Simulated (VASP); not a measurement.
# A VASP study of Cu2O (Cuprite) (PBEsol): structure first, properties next, part 2 of 2

Aim: relax Cu2O (Cuprite) with PBEsol, compute its properties on that cell and hold them against experiment. The start is a cell from a database of measured crystal structures.

VASP 6.6.1, plane waves and PAW; the level of theory is named at each step.

So far, least gap on mesh and path (eV): step 5 (bands along the symmetry lines (PBEsol)) 0.549. The relaxed cell has a = 4.233 Å (conventional setting).

### Step 9. Field gradients at the nuclei (PBEsol)

Field gradients probe how far the charge around each nucleus departs from cubic symmetry; LASPH keeps the non-spherical terms inside the spheres.

INCAR

```
SYSTEM = Cu2O
PREC = Accurate
ENCUT = 520
EDIFF = 1E-07
NELM = 100
ISMEAR = 0
SIGMA = 0.05
LREAL = .FALSE.
ALGO = Normal
GGA = PS
NBANDS = 34
LASPH = .TRUE.
LORBIT = 11
LWAVE = .FALSE.
LCHARG = .FALSE.
KPAR = 4
LEFG = .TRUE.
```

POSCAR

```
Cu2O
1.0
    4.2328119204      0.0000000000      0.0000000000
    0.0000000000      4.2328119204      0.0000000000
    0.0000000000      0.0000000000      4.2328119204
Cu O
4 2
Direct
    0.2500000000      0.2500000000      0.2500000000
    0.2500000000      0.7500000000      0.7500000000
    0.7500000000      0.7500000000      0.2500000000
    0.7500000000      0.2500000000      0.7500000000
    0.0000000000      0.0000000000      0.0000000000
    0.5000000000      0.5000000000      0.5000000000
```

KPOINTS

```
Automatic mesh
0
Gamma
5 5 5
0 0 0
```

Potentials, in the order of the species: Cu and O (PBE family, release 64).

Run with:

```bash
$ mpirun -np 4 vasp_std
```

Run time: 7.2 s. Hardware: 4 MPI ranks of Intel Xeon 6975P-C (Granite Rapids), shared host; peak memory 0.7 GiB.

Numbers from this step:

```yaml
scf_cycles: 16
bands: 34
irreducible_k_points: 10
free_energy_toten: -29.96 eV
fermi_energy: 5.045 eV
pressure: -0.04898 GPa
```

Electric field gradients, by row:

| atom | Vxx (V/Å²) | Vyy (V/Å²) | Vzz (V/Å²) | asymmetry |
| --- | --- | --- | --- | --- |
| Cu1 | 36.85 | 36.85 | -73.7 | 0 |
| Cu2 | 36.85 | 36.85 | -73.7 | 0 |
| Cu3 | 36.85 | 36.85 | -73.7 | 0 |
| Cu4 | 36.85 | 36.85 | -73.7 | 0 |
| O5 | 0 | 0 | 0 | - |
| O6 | 0 | 0 | 0 | - |

The largest gradient, -73.70 V/Å², sits on Cu1 and like sites; times the quadrupole moment of a nucleus that has one, it gives the coupling that NMR and NQR see.

### Step 10. Core levels (PBEsol)

Core levels shift with the potential at each site, so they tell like atoms on unlike sites apart.

INCAR: that of step 9 with these lines changed.

```diff
@@ -3,3 +3,3 @@
 ENCUT = 520
-EDIFF = 1E-07
+EDIFF = 1E-06
 NELM = 100
@@ -16,2 +16,2 @@
 KPAR = 4
-LEFG = .TRUE.
+ICORELEVEL = 1
```

POSCAR is that of step 9.

KPOINTS is that of step 9.

Run with:

```bash
$ mpirun -np 4 vasp_std
```

Wall time 7 s (4 MPI ranks); peak memory 0.7 GiB; 18 s of CPU time.

These are scalar-relativistic Kohn-Sham levels of the ground state, with no core hole, so they are not binding energies.

This step gave:

```yaml
scf_cycles: 15
pressure: -0.07354 GPa
gap_on_the_k_mesh: 0.5491 eV
least_direct_gap_on_the_k_mesh: 0.5491 eV
```

Kohn-Sham core levels. Core levels, by row:

| atom | shell | level below the valence-band top (eV) |
| --- | --- | --- |
| Cu1 | 1s | 8848 |
| Cu1 | 2s | 1060 |
| Cu1 | 2p | 915 |
| Cu1 | 3s | 112.2 |
| Cu1 | 3p | 69.6 |
| Cu2 | 1s | 8848 |
| Cu2 | 2s | 1060 |
| Cu2 | 2p | 915 |
| Cu2 | 3s | 112.2 |
| Cu2 | 3p | 69.6 |
| Cu3 | 1s | 8848 |
| Cu3 | 2s | 1060 |
| Cu3 | 2p | 915 |
| Cu3 | 3s | 112.2 |
| Cu3 | 3p | 69.6 |
| Cu4 | 1s | 8848 |
| Cu4 | 2s | 1060 |
| Cu4 | 2p | 915 |
| Cu4 | 3s | 112.2 |
| Cu4 | 3p | 69.6 |
| O5 | 1s | 507.7 |
| O6 | 1s | 507.7 |

Atoms of one element give levels within 0.1 eV of each other.

### Step 11. A semilocal run for the hybrid's start

A hybrid converges badly from random orbitals, so a cheap semilocal run writes a WAVECAR on the same mesh first.

INCAR

```
SYSTEM = Cu2O
PREC = Accurate
ENCUT = 520
EDIFF = 1E-05
NELM = 100
ISMEAR = 0
SIGMA = 0.05
LREAL = .FALSE.
ALGO = Normal
GGA = PS
NBANDS = 34
LASPH = .TRUE.
LORBIT = 11
LWAVE = .TRUE.
LCHARG = .FALSE.
KPAR = 2
NCORE = 2
```

POSCAR is that of step 10.

KPOINTS

```
Automatic mesh
0
Gamma
3 3 3
0 0 0
```

Run with:

```bash
$ mpirun -np 4 vasp_std
```

The job ended after 4.8 s (4 MPI ranks; peak memory 0.59 GiB; 9.2 s of CPU time).

Numbers from this step:

```
SCF cycles                     : 14
irreducible k-points           : 4
free energy (TOTEN)            : -29.93 eV
Fermi energy                   : 5.056 eV
pressure                       : 0.3551 GPa
gap on the k-mesh              : 0.5492 eV
least direct gap on the k-mesh : 0.5492 eV
```

The run ends at a pressure of 0.36 GPa.

### Step 12. Band structure (HSE06)

This step: HSE06; plane waves and PAW (Cu, O) (VASP 6.6.1).

HSE06 mixes in a quarter of exact exchange at short range, at far higher cost; in semiconductors this cures much of the gap error, while metals seldom gain.

INCAR

```
SYSTEM = Cu2O
PREC = Accurate
ENCUT = 520
EDIFF = 1E-06
NELM = 100
ISMEAR = 0
SIGMA = 0.05
LREAL = .FALSE.
ALGO = Normal
LHFCALC = .TRUE.
AEXX = 0.25
GGA = PE
HFSCREEN = 0.2
LASPH = .TRUE.
NBANDS = 34
PRECFOCK = Fast
LORBIT = 11
LWAVE = .FALSE.
LCHARG = .FALSE.
KPAR = 2
```

POSCAR is that of step 11.

KPOINTS is that of step 11.

KPOINTS_OPT

```
Line mode
6
Line-mode
Reciprocal
  0.00000000   0.00000000   0.00000000 GAMMA
  0.00000000   0.50000000   0.00000000 X

  0.00000000   0.50000000   0.00000000 X
  0.50000000   0.50000000   0.00000000 M

  0.50000000   0.50000000   0.00000000 M
  0.00000000   0.00000000   0.00000000 GAMMA

  0.00000000   0.00000000   0.00000000 GAMMA
  0.50000000   0.50000000   0.50000000 R

  0.50000000   0.50000000   0.50000000 R
  0.00000000   0.50000000   0.00000000 X

  0.50000000   0.50000000   0.00000000 M
  0.50000000   0.50000000   0.50000000 R
```

The WAVECAR or CHGCAR of an earlier step is read.

Run with:

```bash
$ mpirun -np 4 vasp_std
```

Run time: 5.9 min. Hardware: 4 MPI ranks; peak memory 1.1 GiB; 23 min of CPU time.

The k-mesh is coarse for exact exchange; levels may shift by about 0.1 eV on a finer one.

This step gave:

```
SCF cycles                        : 11
free energy (TOTEN)               : -31.66 eV
Fermi energy                      : 4.285 eV
least gap on mesh and path        : 2.109 eV
least direct gap on mesh and path : 2.109 eV
```

The electronic bands at the labelled points (eV, zero at the valence-band top; v1 is the highest filled band, c1 the lowest empty one):

| point | v4 | v3 | v2 | v1 | c1 | c2 | c3 | c4 |
| --- | --- | --- | --- | --- | --- | --- | --- | --- |
| Γ | -2.32 | 0.00 | 0.00 | 0.00 | 2.11 | 2.46 | 2.46 | 10.24 |
| X | -1.77 | -1.77 | -0.33 | -0.33 | 3.91 | 3.91 | 5.67 | 5.67 |
| M | -1.79 | -1.79 | -0.71 | -0.71 | 3.41 | 3.41 | 5.58 | 5.58 |
| Γ | -2.32 | 0.00 | 0.00 | 0.00 | 2.11 | 2.46 | 2.46 | 10.24 |
| R | -0.92 | -0.78 | -0.78 | -0.78 | 3.83 | 3.83 | 3.83 | 6.91 |
| X | -1.77 | -1.77 | -0.33 | -0.33 | 3.91 | 3.91 | 5.67 | 5.67 |
| jump to M | -1.79 | -1.79 | -0.71 | -0.71 | 3.41 | 3.41 | 5.58 | 5.58 |
| R | -0.92 | -0.78 | -0.78 | -0.78 | 3.83 | 3.83 | 3.83 | 6.91 |

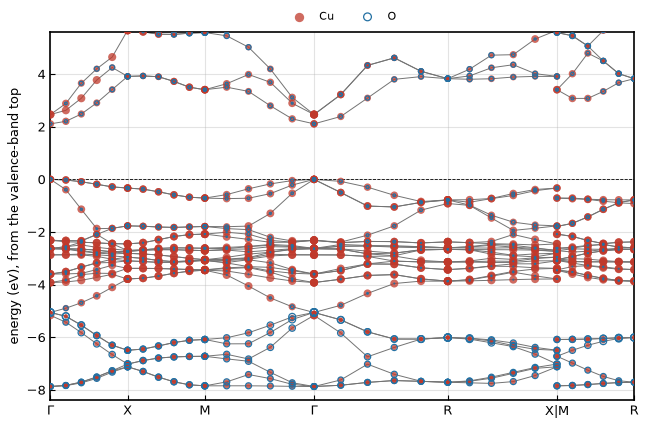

Electronic bands along the path; dots are coloured as in the legend, and their area grows with the weight.

The gap moves by +1.56 eV against PBEsol, which ran on another mesh.

### Step 13. Bands along the symmetry lines (TB-mBJ)

This step: TB-mBJ; plane waves and PAW (Cu, O) (VASP 6.6.1).

Levels along the symmetry lines show where the bands peak and cross; KPOINTS_OPT computes them in the converged potential. TB-mBJ is a local potential fitted to gaps: it costs far less than a hybrid but gives no energy.

INCAR

```
SYSTEM = Cu2O
PREC = Accurate
ENCUT = 520
EDIFF = 1E-06
NELM = 150
ISMEAR = 0
SIGMA = 0.05
LREAL = .FALSE.
ALGO = Normal
METAGGA = MBJ
LASPH = .TRUE.
NBANDS = 44
LORBIT = 11
LWAVE = .FALSE.
LCHARG = .FALSE.
KPAR = 4
```

POSCAR is that of step 12.

KPOINTS

```
Automatic mesh
0
Gamma
5 5 5
0 0 0
```

KPOINTS_OPT: that of step 12 with these lines changed.

```diff
@@ -1,3 +1,3 @@
 Line mode
-6
+16
 Line-mode
```

Run with:

```bash
$ mpirun -np 4 vasp_std
```

Run time: 48 s. Hardware: 4 MPI ranks; peak memory 0.87 GiB; 3 min of CPU time.

This functional is a potential without an energy, so its energies, forces and stress mean nothing and are not read.

This step gave:

```
SCF cycles                        : 59
bands                             : 44
irreducible k-points              : 10
Fermi energy                      : 6.985 eV
least gap on mesh and path        : 0.8395 eV
least direct gap on mesh and path : 0.8395 eV
```

Electronic bands along the path, in eV, zero at the valence-band top; v1 is the highest filled band, c1 the lowest empty one:

| point | v4 | v3 | v2 | v1 | c1 | c2 | c3 | c4 |
| --- | --- | --- | --- | --- | --- | --- | --- | --- |
| Γ | -1.70 | 0.00 | 0.00 | 0.00 | 0.84 | 1.76 | 1.76 | 8.76 |
| X | -1.51 | -1.51 | -0.32 | -0.32 | 2.52 | 2.52 | 4.73 | 4.73 |
| M | -1.52 | -1.52 | -0.61 | -0.61 | 2.37 | 2.37 | 4.17 | 4.17 |
| Γ | -1.70 | 0.00 | 0.00 | 0.00 | 0.84 | 1.76 | 1.76 | 8.76 |
| R | -0.81 | -0.57 | -0.57 | -0.57 | 2.86 | 2.86 | 2.86 | 5.37 |
| X | -1.51 | -1.51 | -0.32 | -0.32 | 2.52 | 2.52 | 4.73 | 4.73 |
| jump to M | -1.52 | -1.52 | -0.61 | -0.61 | 2.37 | 2.37 | 4.17 | 4.17 |
| R | -0.81 | -0.57 | -0.57 | -0.57 | 2.86 | 2.86 | 2.86 | 5.37 |

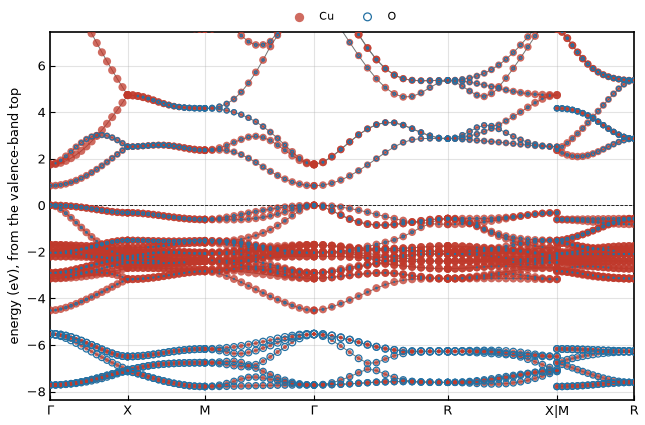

Electronic bands along the path; dots are coloured as in the legend, and their area grows with the weight.

The gap moves by +0.29 eV against PBEsol.

### Step 14. What came out

```yaml
relaxed_volume: 12.64 Å³/atom
relaxed_conventional_cell_a_b_c: 4.233, 4.233, 4.233 Å
space_group_after_relaxing_within_0p02_a: Pn-3m (No. 224)
band_gap: 0.549 eV, direct
gap_among_the_points_of_the_dos_mesh_alone_an_upper_bound: 0.549 eV
highest_zone_centre_mode: 653 cm⁻¹
strongest_peak_of_eps_2_mean_over_directions: 3.12 eV
largest_field_gradient_vzz: -73.70 V/Å² on Cu1
shallowest_level_of_the_frozen_cores: Cu1 3p, 69.6 eV deep
band_gap_hse06: 2.11 eV, direct
band_gap_tb_mbj: 0.840 eV, direct
```

With PBEsol, Cu2O (Cuprite) relaxes to 12.64 Å³/atom in space group Pn-3m (held by the symmetry of the run) and has a direct gap of 0.549 eV (2.11 eV with HSE06). Against the listed cell the volume lies -2.5 %. Bands along the symmetry lines (PBEsol): The path shows a direct gap of 0.55 eV (valence top at Γ, conduction bottom at Γ). Zone-centre phonons (PBEsol): The highest mode in this list at Γ, 652.7 cm⁻¹, is mostly motion of O (76 % of the kinetic energy). Band structure (HSE06): On this path the gap is direct, 2.11 eV, with the valence top at Γ and the conduction bottom at Γ. Bands along the symmetry lines (TB-mBJ): On this path the gap is direct, 0.84 eV, with the valence top at Γ and the conduction bottom at Γ. The other levels ran on the cell relaxed with PBEsol, and without spin-orbit coupling unless named. The gaps belong to a cell whose volume lies -2.5 % from the listed one, and gaps move with volume, which bears on their distance from experiment. Semilocal functionals usually underestimate gaps. Modes at Γ alone can't show that the crystal is stable at other wave vectors, and the LO-TO splitting is not included. No search among competing phases was made, and a listed structure need not be the one stable at ambient conditions. All values are for a static lattice at zero temperature.

Computed beside measured:

| quantity | measured | PBEsol | HSE06 | TB-mBJ |
| --- | --- | --- | --- | --- |
| lattice constant a (Å) | 4.268 | 4.233 (-0.8 %) | - | - |
| band gap (direct gap) (eV) | 2.17 | 0.55 (-1.62 eV) | 2.11 (-0.06 eV) | 0.84 (-1.33 eV) |

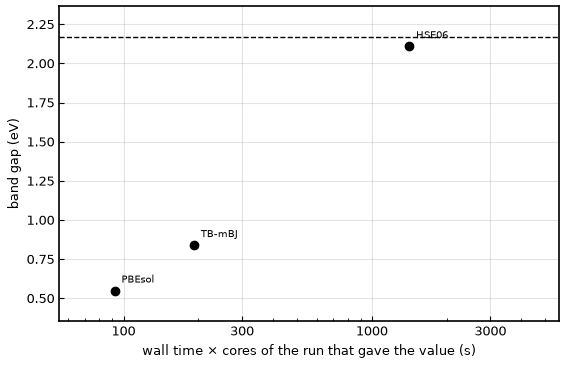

The band gap by level, against the cost of each run; the dashed line is the measured value.

Measured values from arxiv:1311.4701 (2013) and arxiv:2103.03167 (2021).

**Verdict.** The lattice constant a is off by -0.8 %: fair agreement. For the band gap, of the levels listed nearest comes HSE06 (-0.06 eV, good agreement) and farthest PBEsol (-1.62 eV, a clear miss). Zero-point and thermal motion shift the measured gap. The grades are ours: good and fair within 0.7 and 1.5 % for the lattice constant a. Zero-point motion and thermal expansion (measured at up to 293 K) are not in the computed lattice constants.

[Lines on the potential files, build, host, timing and source positions are cut from VASP's logs without a mark.]

[Logs are printed without paths, hosts, clocks, repeated set-up lines and the standing remarks that a program may print on its own settings, such as how far it seeks lower states.]

[Hosts, paths, dates, database ids (printed as entryN), source tags and the programs' standing remarks are cut or masked in the printed files.]

[A measured line is paired with the nearest computed mode of its activity, which favours agreement.]

[In band tables of VASP the shares of atoms and orbitals are scaled to a sum of 1 inside the atoms' spheres.]
